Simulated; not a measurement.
# Angle-resolved view of trilayer T-TiS2, part 3 of 3

Aim: the bands that angle-resolved photoemission would see on trilayer T-TiS2, and the vacuum level.

DFT, PBEsol, plane-wave PAW, default files, scalar-relativistic.

So far. Step 2 (The crystal that the slab is cut from): At this lattice the functional leaves a pressure of -3.5 GPa, which narrows the bands against the functional's own equilibrium. At the Fermi level the DOS is 0.21 states/eV a cell, and on the broadened curves Ti 3d holds 53 % of the total there.

## 4. Layer-resolved bands, DOS and potential

The main run: bands along the zone's path, each state's share in the top and middle regions, the DOS and the planar potential.

input.yaml

```yaml
crystal:
  lattice:
    - [3.4120000002, 0.0, 0.0]
    - [-1.7060000001, 2.9548786779, 0.0]
    - [0.0, 0.0, 29.2375]
  atoms:
    - { symbol: S, position: [0.3333333333, 0.6666666667, 0.7290575775] }
    - { symbol: Ti, position: [0.0, 0.0, 0.6813334238] }
    - { symbol: S, position: [0.6666666667, 0.3333333333, 0.6338513018] }
    - { symbol: S, position: [0.3333333333, 0.6666666667, 0.5475015103] }
    - { symbol: Ti, position: [0.0, 0.0, 0.5] }
    - { symbol: S, position: [0.6666666667, 0.3333333333, 0.4524984897] }
    - { symbol: S, position: [0.3333333333, 0.6666666667, 0.3661486982] }
    - { symbol: Ti, position: [0.0, 0.0, 0.3186665762] }
    - { symbol: S, position: [0.6666666667, 0.3333333333, 0.2709424225] }
kpoints:
  mp_grid: { grid: [12, 12, 1] }
scf:
  occupations: { method: fermi_dirac, width: 0.02 }
  n_extra_bands: 10
hamiltonian:
  xc: pbesol
  pseudopotentials: { kind: paw }
output:
  forces: true
  write_potential: true
  volumetric_format: []
  efg: { contact_densities: true }
  dos:
    projected: true
    de: 0.05
    e_range: [-30, 12]
    method: { smearing: { sigma: 0.12, scheme: gaussian } }
  eigenstates:
    kpoints:
      - [0.33333333, 0.33333333, 0.0]
      - [0.31666667, 0.31666667, 0.0]
      - [0.3, 0.3, 0.0]
      - [0.28333333, 0.28333333, 0.0]
      - [0.26666667, 0.26666667, 0.0]
      - [0.25, 0.25, 0.0]
      # [... 40 more points ...]
      - [0.36666667, 0.26666667, 0.0]
      - [0.35, 0.3, 0.0]
    e_range: [-8.0, 6.0]
    unfold:
      supercell_matrix: [[1, 0, 0], [0, 1, 0], [0, 0, 1]]
      layers:
        axis: 3
        edges: [0.134132, 0.342408, 0.428534, 0.571466, 0.657592, 0.865868]
```

Started as:

```console
> dft run input.yaml --threads 2 --pin off --max-ram 6144MiB --backend cpu --events-out ev --progress --plain --runs-dir out
```

Numbers of over 12 decimals in the logs are rounded to 6 here.

Output:

```text
[...]
Crystal: 9 atoms, lattice volume = 294.774 Å³
Basis set: ecut = 420 eV, 5749 PW (Γ), exchange–correlation on 48×48×400 points (8 copies of the dense FFT grid, shifted against one another)
Bands: 46, of which v1, the nominal top of the filled ones, is band 36 counted from 1 (35 counted from 0)
Symmetry: 12 space group operations
[...]
k-points: 19 of 144
[...]
SCF iter   1: F=—  HF=-12743.075148 eV  |F-HF|=—  |Δ(HF+E_count)|=         —  Δρ=3.78e-3  dr2=5.95e-2  ethr=1.77e-3  ⟨swp⟩=7.8  Hψ=3825  notcnv=0
[...]
SCF iter   8: F=-12743.066048 eV  HF=-12743.066048 eV  |F-HF|=3.27e-8  |Δ(HF+E_count)|=   1.43e-7  Δρ=4.28e-6  dr2=4.88e-8  ethr=1.39e-10  ⟨swp⟩=16.8  Hψ=7056  notcnv=0
SCF 1 converged in 8 iterations: F = -12743.066048 eV  dr2 = 4.88e-8
[...]
SCF converged after 8 iterations
Free energy (F): -12743.066048 eV
[...]
Internal energy: -12743.064384 eV  (E = F + TS)
E sigma→0 (E₀):  -12743.065216 eV
Entropy (-TS):   -0.001664 eV (-0.185 meV/atom)
Fermi energy:    2.088434 eV
[...]
--- Forces (eV/Å), atoms counted from 1 ---
  atom   1  S      0.00000000    -0.00000000     0.05126171
  atom   2  Ti     0.00000000     0.00000000     0.11310986
  atom   3  S      0.00000000     0.00000000     0.04775738
  atom   4  S     -0.00000000    -0.00000000    -0.02393494
  atom   5  Ti     0.00000000     0.00000000     0.00000000
  atom   6  S      0.00000000     0.00000000     0.02393494
  atom   7  S     -0.00000000    -0.00000000    -0.04775738
  atom   8  Ti    -0.00000000    -0.00000000    -0.11310986
  atom   9  S      0.00000000     0.00000000    -0.05126171
  max |Σ_I F_I| component: 2.08e-17 eV/Å
[...]
atom   1  S  V_zz =    -2.301620   η = 0.0000   by run symmetry: allowed
            electrostatic potential = -1627.832013 V   contact ρ = 19702.419101 e/Å³
  atom   2  Ti V_zz =    -1.988761   η = 0.0000   by run symmetry: allowed
            electrostatic potential = -2518.981057 V   contact ρ = 56640.055720 e/Å³
  atom   3  S  V_zz =    -0.628849   η = 0.0000   by run symmetry: allowed
            electrostatic potential = -1627.666345 V   contact ρ = 19702.712884 e/Å³
  atom   4  S  V_zz =    -0.634088   η = 0.0000   by run symmetry: allowed
            electrostatic potential = -1627.660408 V   contact ρ = 19702.743095 e/Å³
  atom   5  Ti V_zz =    -1.987293   η = 0.0000   by run symmetry: allowed
            electrostatic potential = -2518.997151 V   contact ρ = 56639.863771 e/Å³
  atom   6  S  V_zz =    -0.634088   η = 0.0000   by run symmetry: allowed
            electrostatic potential = -1627.660408 V   contact ρ = 19702.743095 e/Å³
  atom   7  S  V_zz =    -0.628849   η = 0.0000   by run symmetry: allowed
            electrostatic potential = -1627.666345 V   contact ρ = 19702.712884 e/Å³
  atom   8  Ti V_zz =    -1.988761   η = 0.0000   by run symmetry: allowed
            electrostatic potential = -2518.981057 V   contact ρ = 56640.055720 e/Å³
  atom   9  S  V_zz =    -2.301620   η = 0.0000   by run symmetry: allowed
            electrostatic potential = -1627.832013 V   contact ρ = 19702.419101 e/Å³
--- Band table (eV; the first three rows and the last of 19) ---
  k-point 0: bands = [... 32 lower, 2.0435, 2.0435, 2.1351, 2.1351, 2.4987, 2.4987, 2.5213, 2.5213, ... 6 higher]
  k-point 1: bands = [... 32 lower, 1.4793, 1.6464, 1.7427, 2.0127, 2.6635, 2.7024, 2.7113, 2.8573, ... 6 higher]
  k-point 2: bands = [... 32 lower, 1.1540, 1.2639, 1.3097, 1.8515, 2.6315, 2.6549, 2.6723, 3.2881, ... 6 higher]
  k-point 18: bands = [... 32 lower, -0.2844, -0.2028, -0.0586, -0.0586, 3.1401, 3.1660, 3.1776, 3.5769, ... 6 higher]
```

Wall time 28 s (2 threads of Arm Neoverse V1, shared host); peak memory 0.75 GiB.

This step gave:

- free energy: -12743.0660 eV
- energy at zero smearing: -12743.0652 eV
- smearing term TS: 0.001664 eV
- Fermi energy: 2.088 eV
- DOS at the Fermi level: 1.366 states/eV/cell
- work function, upper face: 5.854 eV
- work function, lower face: 5.854 eV

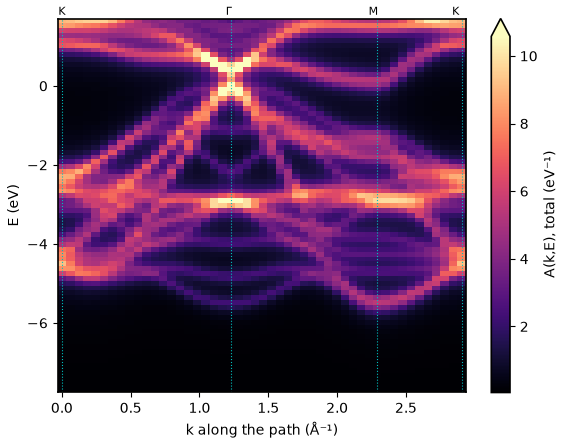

A(k,E), total over k along the path and E. Zero: Fermi level.

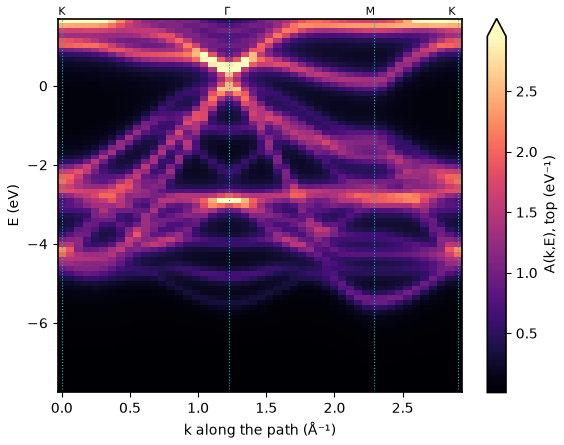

A(k,E), top over k along the path and E. Zero: Fermi level.

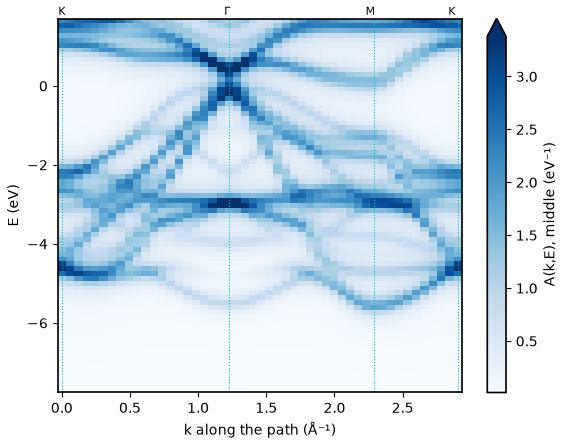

A(k,E), middle over k along the path and E. Zero: Fermi level.

Peaks of A(k,E) at the labelled points: for each region the eleven nearest the zero at most, each over 6 % of that point's highest, and the highest may be left out; weight and spread sum the levels within three half widths or 0.3 eV, so near peaks share levels. Peaks of the spectral function, the first 40 of 76 rows:

| point | weight on | E (eV) | A (1/eV) | weight near the peak | rms spread of levels (eV) |
| --- | --- | --- | --- | --- | --- |
| K | total | -4.5 | 9.182 | 8 | 0.202 |
| K | total | -4.2 | 8.195 | 7 | 0.21 |
| K | total | -3.08 | 3.467 | 3 | 0.205 |
| K | total | -2.62 | 8.415 | 6 | 0.153 |
| K | total | -2.34 | 9.028 | 8 | 0.201 |
| K | total | 1.08 | 7.311 | 5 | 0.204 |
| K | total | 1.62 | 9.014 | 6 | 0.121 |
| K | top | -4.18 | 2.389 | 1.595 | 0.174 |
| K | top | -3.08 | 0.79 | 0.603 | 0.211 |
| K | top | -2.62 | 1.883 | 1.399 | 0.143 |
| K | top | -2.36 | 2.18 | 1.78 | 0.189 |
| K | top | 1.08 | 2.156 | 1.31 | 0.193 |
| K | top | 1.64 | 2.916 | 1.78 | 0.108 |
| K | middle | -4.62 | 3.378 | 2.131 | 0.109 |
| K | middle | -3.94 | 1.236 | 0.704 | 0.136 |
| K | middle | -3.08 | 1.2 | 1.145 | 0.207 |
| K | middle | -2.64 | 2.179 | 1.799 | 0.285 |
| K | middle | -2.2 | 2.465 | 1.396 | 0.114 |
| K | middle | 1.08 | 2.419 | 1.988 | 0.212 |
| K | middle | 1.5 | 2.841 | 2.907 | 0.289 |
| Γ | total | -5.5 | 2.305 | 1 | 0 |
| Γ | total | -4.82 | 2.4 | 1 | 0 |
| Γ | total | -3.96 | 2.525 | 1 | 0 |
| Γ | total | -2.92 | 12.17 | 6 | 0.039 |
| Γ | total | -2.18 | 2.802 | 1 | 0 |
| Γ | total | -1.12 | 2.716 | 1 | 0 |
| Γ | total | -0.04 | 12.47 | 7 | 0.103 |
| Γ | total | 0.42 | 14.24 | 8 | 0.166 |
| Γ | total | 1.04 | 3.625 | 2 | 0.169 |
| Γ | total | 1.42 | 3.837 | 3 | 0.216 |
| Γ | top | -5.5 | 0.332 | 0.132 | 0 |
| Γ | top | -4.82 | 0.717 | 0.311 | 0 |
| Γ | top | -3.96 | 0.644 | 0.258 | 0 |
| Γ | top | -2.9 | 3.059 | 1.446 | 0.024 |
| Γ | top | -2.18 | 0.642 | 0.223 | 0 |
| Γ | top | -1.12 | 0.712 | 0.275 | 0 |
| Γ | top | -0.02 | 2.689 | 1.599 | 0.196 |
| Γ | top | 0.42 | 4.083 | 2.157 | 0.146 |
| Γ | top | 1.04 | 0.955 | 0.577 | 0.168 |
| Γ | top | 1.38 | 0.984 | 0.695 | 0.199 |

The DOS has structure finer than the step of the table below, so its rows give means over 1 eV, whole bins alone (the curve runs from -15.8 to 2.52 eV). Peaks (eV: height): total -12.0: 17.4, -4.7: 9.94, -2.9: 19.8, 1.5: 18.9; S 3p -4.7: 7.74, -3.9: 5.45, -2.9: 12.6, -1.8: 6.88; Ti 3d -2.9: 6.54, 0.6: 7.27, 1.5: 15.9; S 3s -12.0: 15.4; Ti 4s -13.2: 0.681, -4.9: 0.400, 0.6: 0.0917, 1.8: 0.311.

* holds the states left over by the projection beside any projected weight of its own. DOS against E, zero at the Fermi level; means over each step; values in states/eV/cell:

| E (eV) | total | S 3p | Ti 3d | S 3s | Ti 4s | Ti 4p* |
| --- | --- | --- | --- | --- | --- | --- |
| -15 | 0 | 0 | 0 | 0 | 0 | 0 |
| -14 | 0.493 | 0.00744 | 0.00108 | 0.294 | 0.189 | 0.00126 |
| -13 | 2.87 | 0.0893 | 0.0664 | 2.10 | 0.597 | 0.0175 |
| -12 | 8.64 | 0.148 | 0.653 | 7.54 | 0.229 | 0.0585 |
| -11 | 7.7e-4 | 0 | 5.9e-5 | 6.9e-4 | 2.3e-6 | 6.8e-6 |
| -10 | 0 | 0 | 0 | 0 | 0 | 0 |
| -9 | 0 | 0 | 0 | 0 | 0 | 0 |
| -8 | 0 | 0 | 0 | 0 | 0 | 0 |
| -7 | 0 | 0 | 0 | 0 | 0 | 0 |
| -6 | 0.164 | 0.114 | 0.0279 | 0.00251 | 0.0175 | 0.00116 |
| -5 | 5.75 | 4.31 | 0.944 | 0.105 | 0.322 | 0.0721 |
| -4 | 6.06 | 4.46 | 1.07 | 0.204 | 0.227 | 0.107 |
| -3 | 11.3 | 7.49 | 3.29 | 0.196 | 0.128 | 0.186 |
| -2 | 7.59 | 5.82 | 1.39 | 0.191 | 0.0526 | 0.147 |
| -1 | 4.52 | 3.69 | 0.686 | 0.0566 | 0.00901 | 0.0797 |
| 0 | 2.60 | 0.865 | 1.60 | 0.0410 | 0.0234 | 0.0641 |
| 1 | 7.90 | 1.43 | 6.23 | 0.0487 | 0.0414 | 0.149 |
| 2 | 8.13 | 1.33 | 6.59 | 0.0302 | 0.102 | 0.0800 |

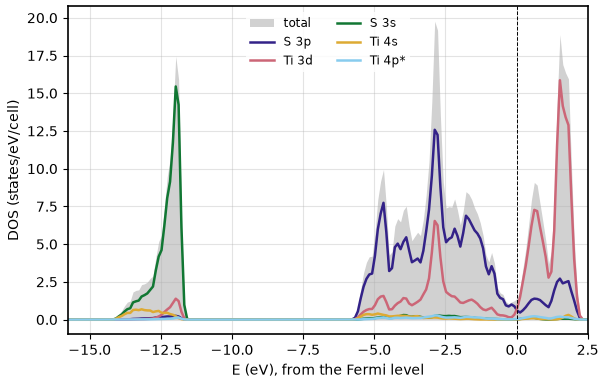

DOS, plotted against E.

This run's widths, added to any smearing of the DOS itself: Gaussian 0.2 eV, Lorentzian 0.2 eV plus 0.03 an eV of depth. The intensity by binding energy, zero at the Fermi level; values in % of the maximum within 13 eV:

| binding energy (eV) | 21.2 eV | 60 eV | 1486.7 eV | 5950 eV |
| --- | --- | --- | --- | --- |
| 0 | 6.82 | 5.65 | 2.24 | 0.661 |
| 2 | 55.6 | 43.3 | 19.4 | 6.30 |
| 4 | 48.1 | 40.4 | 18.0 | 7.09 |
| 6 | 3.85 | 3.06 | 1.78 | 0.892 |
| 8 | 0.651 | 0.859 | 1.00 | 0.856 |
| 10 | 0.291 | 1.51 | 2.97 | 2.91 |
| 12 | - | 45.2 | 98.4 | 98.4 |
| 14 | - | 3.19 | 8.68 | 8.89 |

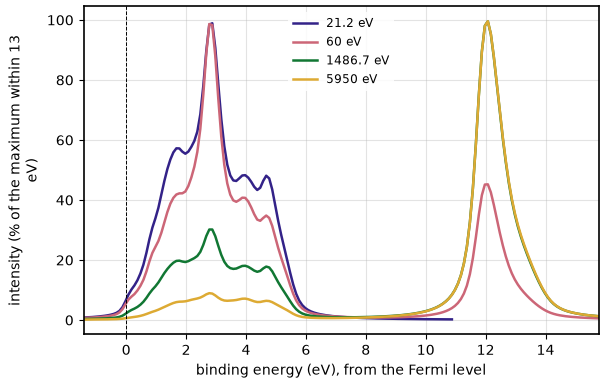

Intensity, plotted against binding energy.

Maxima picked by a test of local sharpness, so broad peaks and shoulders can be missing; peaks within 0.45 eV of a curve's cut are left out. Valence peaks, by row:

| photon energy (eV) | binding energy (eV) | height (% of the maximum within 13 eV) | main shell | its share (%) |
| --- | --- | --- | --- | --- |
| 21.2 | 4.7 | 48.25 | S 3p | 81.85 |
| 21.2 | 3.95 | 48.39 | S 3p | 79.78 |
| 21.2 | 2.85 | 100 | S 3p | 69.21 |
| 21.2 | 1.7 | 57.4 | S 3p | 83.22 |
| 60 | 12.05 | 45.6 | S 3s | 76.1 |
| 60 | 4.7 | 34.87 | Ti 3d | 55.11 |
| 60 | 3.9 | 40.9 | Ti 3d | 55.82 |
| 60 | 2.8 | 100 | Ti 3d | 70.54 |
| 1487 | 12.05 | 100 | S 3s | 98.26 |
| 1487 | 4.7 | 17.88 | S 3p | 76.93 |
| 1487 | 3.95 | 18.13 | S 3p | 71.29 |
| 1487 | 2.8 | 30.48 | S 3p | 77.04 |
| 1487 | 1.75 | 19.84 | S 3p | 81.46 |
| 5950 | 12.05 | 100 | S 3s | 98.77 |
| 5950 | 4.7 | 6.43 | S 3p | 44.63 |
| 5950 | 3.95 | 7.163 | S 3s | 47.65 |
| 5950 | 2.8 | 8.998 | S 3p | 54.13 |

From the Fermi level. The planar mean, electrostatic potential by z:

| z (Å) | planar mean, electrostatic potential (eV) |
| --- | --- |
| 0 | 5.85 |
| 2 | 5.85 |
| 4 | 5.85 |
| 6 | 5.75 |
| 8 | -6.53 |
| 10 | -6.60 |
| 12 | 4.13 |
| 14 | -6.70 |
| 16 | -6.47 |
| 18 | -2.04 |
| 20 | -9.15 |
| 22 | 0.531 |
| 24 | 5.84 |
| 26 | 5.85 |
| 28 | 5.85 |

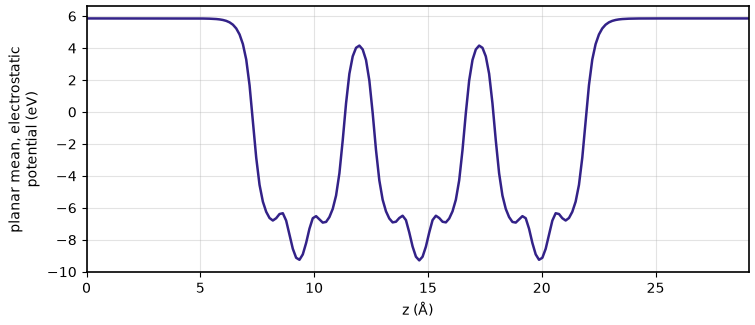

Planar mean, electrostatic potential against z.

The intensity has structure finer than the step of the table below, so its rows give means over 2 eV, whole bins alone (the curve runs from -15.8 to 1.43 eV). Peaks (eV: height): S K-beta -2.8: 99.9; S K-beta, E along x -2.9: 103; S K-beta, E along y -2.9: 103; S K-beta, E along z -2.7: 95.1; S L2,3 -12.1: 99.9.

Shapes are the site's partial DOS without matrix elements, which overweights lines from ligand s bands. Table of intensity by emission energy less the core level's binding energy, zero at the Fermi level; means over each step; values in % of the unpolarised maximum:

| emission energy less the core level's binding energy (eV) | S K-beta | S K-beta, E along x | S K-beta, E along y | S K-beta, E along z | S L2,3 | Ti L-alpha |
| --- | --- | --- | --- | --- | --- | --- |
| -14 | 0.813 | 0.735 | 0.735 | 0.967 | 10.8 | 1.12 |
| -12 | 1.73 | 1.44 | 1.44 | 2.30 | 57.3 | 8.75 |
| -10 | 1.17 | 1.15 | 1.15 | 1.22 | 2.90 | 0.909 |
| -8 | 2.45 | 2.49 | 2.49 | 2.36 | 0.615 | 0.738 |
| -6 | 18.4 | 18.9 | 18.9 | 17.5 | 0.617 | 7.39 |
| -4 | 71.0 | 74.0 | 74.0 | 64.9 | 2.71 | 42.5 |
| -2 | 82.5 | 80.7 | 80.7 | 86.1 | 2.59 | 54.0 |
| 0 | 20.0 | 17.1 | 17.1 | 25.8 | 0.282 | 7.46 |

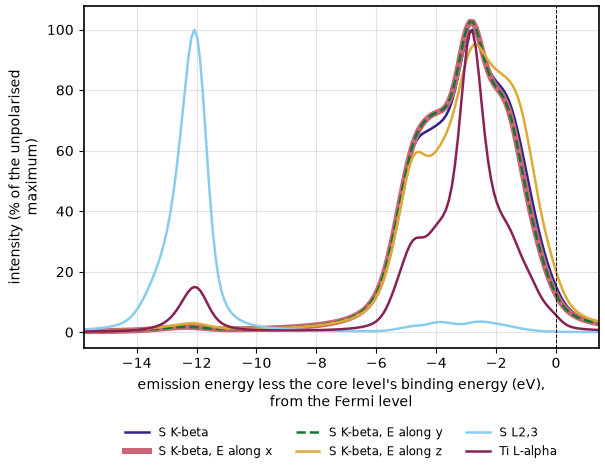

Intensity, plotted against emission energy less the core level's binding energy.

Sums over each group's atoms; left-over states aren't shared out by site. Site centres, by row:

| group | element | shell | occupied states | centre of occupied part (eV) | centre up to the window's top (eV) |
| --- | --- | --- | --- | --- | --- |
| layer 1 | S | 3s | 1.783 | -11.54 | -11.45 |
| layer 1 | S | 3p | 4.438 | -2.85 | -2.398 |
| layer 2 | Ti | 4s | 0.5902 | -9.17 | -8.283 |
| layer 2 | Ti | 3d | 2.743 | -3.753 | -0.5516 |
| layer 3 | S | 3s | 1.781 | -11.68 | -11.53 |
| layer 3 | S | 3p | 4.435 | -3.102 | -2.659 |
| middle | Ti | 4s | 0.5915 | -9.245 | -8.296 |
| middle | Ti | 3d | 2.756 | -3.749 | -0.5615 |
| other layers | S | 3s | 7.124 | -11.64 | -11.5 |
| other layers | S | 3p | 17.74 | -3.039 | -2.586 |
| other layers | Ti | 4s | 0.5902 | -9.17 | -8.283 |
| other layers | Ti | 3d | 2.743 | -3.753 | -0.5516 |

Shapes are the site's partial DOS without matrix elements, which overweights lines from ligand s bands. Emission peaks, by row:

| line | energy (eV) | height (%) |
| --- | --- | --- |
| S K-beta | -2.8 | 100 |
| S K-beta, E along x | -2.85 | 102.8 |
| S K-beta, E along y | -2.85 | 102.8 |
| S K-beta, E along z | -4.6 | 59.65 |
| S K-beta, E along z | -2.7 | 95.14 |
| S L2,3 | -12.05 | 100 |
| Ti L-alpha | -12.05 | 14.99 |
| Ti L-alpha | -2.85 | 100 |

Recipe: projected DOS times atomic cross section and asymmetry factor (linear light, 10° from the polarisation), occupied states only, Fermi edge at 77 K, a Lorentzian width of 0.2 eV growing by 0.03 eV per eV of binding energy, and a resolution of 0.2 eV. Each atom is damped by exp[−depth/(λ cos θ)], θ = 30° from the normal, λ from the universal curve. Curves are cut 10 eV under the photon energy, above any shell that the free atom's threshold puts out of reach, or at the lower edge of the window: 10.9 eV at 21.2 eV, 15.8 eV at 60 eV, 15.8 eV at 1486.7 eV and 15.8 eV at 5950 eV. A star in tables and legends marks shells that hold the states left over by the projection (1.0 % of the filled ones), a stand-in for orbitals that the files don't project on. Matrix elements of the solid and inelastic losses aren't modelled, nor non-dipole terms, which matter above 3 keV.

How the area divides among the shells (%):

| shell | 21.2 eV | 60 eV | 1486.7 eV | 5950 eV |
| --- | --- | --- | --- | --- |
| S 3s | 0.0 | 18.9 | 64.8 | 87.1 |
| S 3p | 78.2 | 29.9 | 29.8 | 8.3 |
| Ti 4s | 0.2 | 0.7 | 2.5 | 4.3 |
| Ti 3d | 21.6 | 50.6 | 2.7 | 0.3 |

Regions along c: top from 19.2 to 25.3 Å, middle from 12.5 to 16.7 Å.

States with weight above 0.08 nearest the zero at K of the zone, within the window kept, -5.6 to 1.7 eV (levels that the program groups as degenerate share a row):

| E (eV) | weight, total | weight, top | weight, middle |
| --- | --- | --- | --- |
| -2.65 | 2.00 | 0.37 | 0.75 |
| -2.63 | 1.00 | 0.27 | 0.05 |
| -2.37 | 2.00 | 0.65 | 0.15 |
| -2.29 | 1.00 | 0.12 | 0.45 |
| -2.15 | 2.00 | 0.38 | 0.74 |
| 1.05 | 1.00 | 0.15 | 0.66 |
| 1.08 | 1.00 | 0.44 | 0.00 |
| 1.09 | 1.00 | 0.30 | 0.34 |
| 1.49 | 2.00 | 0.42 | 0.99 |
| 1.63 | 2.00 | 0.83 | 0.12 |

States with weight above 0.08 nearest the zero at Γ of the zone, within the window kept, -5.6 to 1.7 eV (levels that the program groups as degenerate share a row):

| E (eV) | weight, total | weight, top | weight, middle |
| --- | --- | --- | --- |
| -1.12 | 1.00 | 0.28 | 0.12 |
| -0.22 | 2.00 | 0.18 | 1.25 |
| -0.08 | 1.00 | 0.20 | 0.35 |
| -0.04 | 2.00 | 0.54 | 0.01 |
| 0.05 | 2.00 | 0.37 | 0.61 |
| 0.41 | 2.00 | 0.31 | 1.30 |
| 0.43 | 2.00 | 0.89 | 0.01 |
| 0.44 | 2.00 | 0.58 | 0.68 |
| 1.05 | 1.00 | 0.26 | 0.32 |
| 1.39 | 1.00 | 0.31 | 0.07 |

States with weight above 0.08 nearest the zero at M of the zone, within the window kept, -5.6 to 1.7 eV (levels that the program groups as degenerate share a row):

| E (eV) | weight, total | weight, top | weight, middle |
| --- | --- | --- | --- |
| -1.75 | 1.00 | 0.16 | 0.53 |
| -1.48 | 1.00 | 0.30 | 0.02 |
| -1.31 | 1.00 | 0.17 | 0.40 |
| -1.22 | 1.00 | 0.18 | 0.37 |
| 0.00 | 1.00 | 0.24 | 0.40 |
| 0.14 | 1.00 | 0.36 | 0.03 |
| 0.20 | 1.00 | 0.15 | 0.48 |
| 1.49 | 1.00 | 0.14 | 0.72 |
| 1.50 | 1.00 | 0.48 | 0.00 |
| 1.50 | 1.00 | 0.35 | 0.28 |

The largest force component on a free atom is 0.113 eV/Å. The relaxation held a dispersion term that this run leaves out, so the two needn't agree; the term doesn't enter the levels. At the Fermi level the DOS is 1.37 states/eV a cell, and on the broadened curves S 3p holds 48 % of the total there.

## 5. Summary of results

```yaml
work_function: 5.85 eV
ti_3d_centre_of_the_filled_part_above_minus_10_ev_from_the_plotted_curve_middle: -2.96 eV
```

**Reading.** The Fermi level of trilayer T-TiS2 lies 5.85 eV below the vacuum. At 21.2 eV the valence spectrum has its highest listed peaks within 10.5 eV at 1.7 eV (S 3p), 2.9 eV (S 3p), 4.0 eV (S 3p) and 4.7 eV (S 3p). At 1486.7 eV the valence spectrum has its highest listed peaks within 13 eV at 2.8 eV (S 3p) and 12.1 eV (S 3s). The shell named is the one with most of the intensity, cross sections included, not always the one with most states there. In the main run, from 1486.7 eV towards hard X-rays the S 3s share grows by 22 points, as its cross section falls more slowly with photon energy than those of the shells it gains on. The run has no spin polarisation and ends without a clear gap; magnetic or distorted states weren't searched for. The in-plane lattice is the parent's, not this functional's own. Small or evenly spaced maxima in the DOS and spectra can be ripples of the k-mesh.

[Logs are printed without paths, hosts, clocks, repeated set-up lines and the standing remarks that a program may print on its own settings, such as how far it seeks lower states.]

[Hosts, paths, dates, database ids (printed as entryN), source tags and the programs' standing remarks are cut or masked in the printed files.]

[Maps of the electrostatic potential energy from the program leave out the sawtooth potential of an applied field or a dipole correction, so their vacuum need not be flat; work functions include it.]
